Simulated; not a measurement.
# Bands of MoSO along high-symmetry lines

A single layer of MoSO with a hexagonal cell, 2.7 Å from its lowest to its highest nuclei; a = 3.062 Å in the plane. These bands were computed with PBE (a plane-wave cutoff of 420 eV and 10 × 10 × 1 k-points). Zero is the Fermi level.

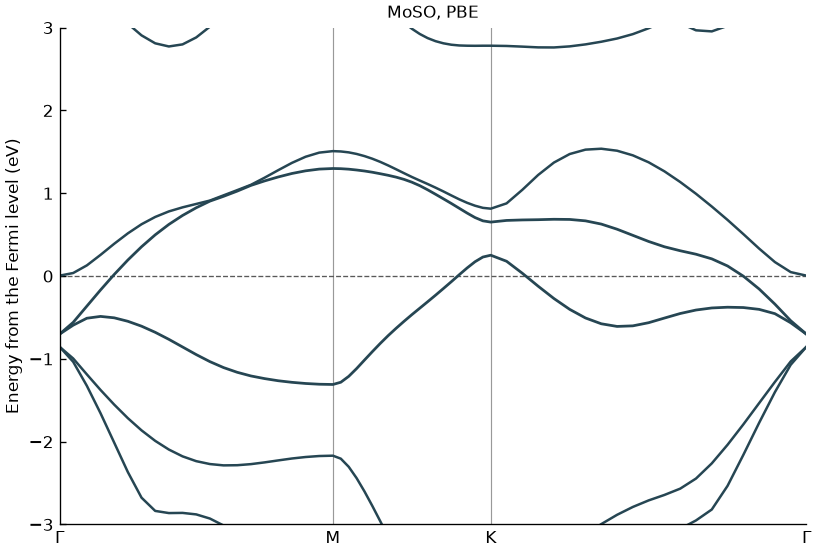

Two bands cross the Fermi level on these lines, so there is no gap. The lowest of them runs from −1.31 eV at M to 0.25 eV at K. Another, higher up, runs from −0.70 eV at Γ to 1.30 eV at M. Spin–orbit coupling isn't included.

The run (SCF and bands, PBE, MoSO, 3 atoms, k-mesh 10×10×1, cutoff 420 eV) took 5.1 s on 4 threads of Arm Neoverse V2, shared host.
